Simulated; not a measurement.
# Where the states of Ag lie

Silver (Ag), cubic, space group Fm3̄m (No. 225), a = 4.085 Å. Computed with PBE (a plane-wave cutoff of 420 eV and 16 × 16 × 16 k-points); the density of states was taken on 24 × 24 × 24 k-points. Zero is the Fermi level. Much of the empty weight without a curve is what the projection leaves unassigned; the run counts them as Ag 5p, though other empty shells have a part in them.

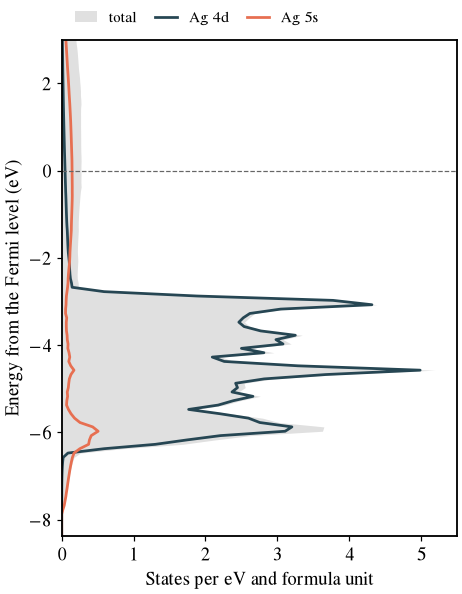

At the Fermi level the density of states is 0.27 states per eV and formula unit, a mix of Ag 5s (54 %) and Ag 4d (17 %). From the Fermi level filled states run without a break down to −7.8 eV; the lowest 1 eV of this range is nearly all Ag 5s (96 %). The tallest filled peak in the plot stands near −4.6 eV and is almost purely Ag 4d (95 %). In the bands from −7.8 to −0.1 eV the Ag 4d states hold 9.9 electrons per atom, on average at −4.4 eV.

Measured cost: 1.3 s on 8 threads of Arm Neoverse V2, shared host (SCF and DOS, PBE, Ag, 1 atom, k-mesh 16×16×16, cutoff 420 eV, dense mesh 24×24×24).
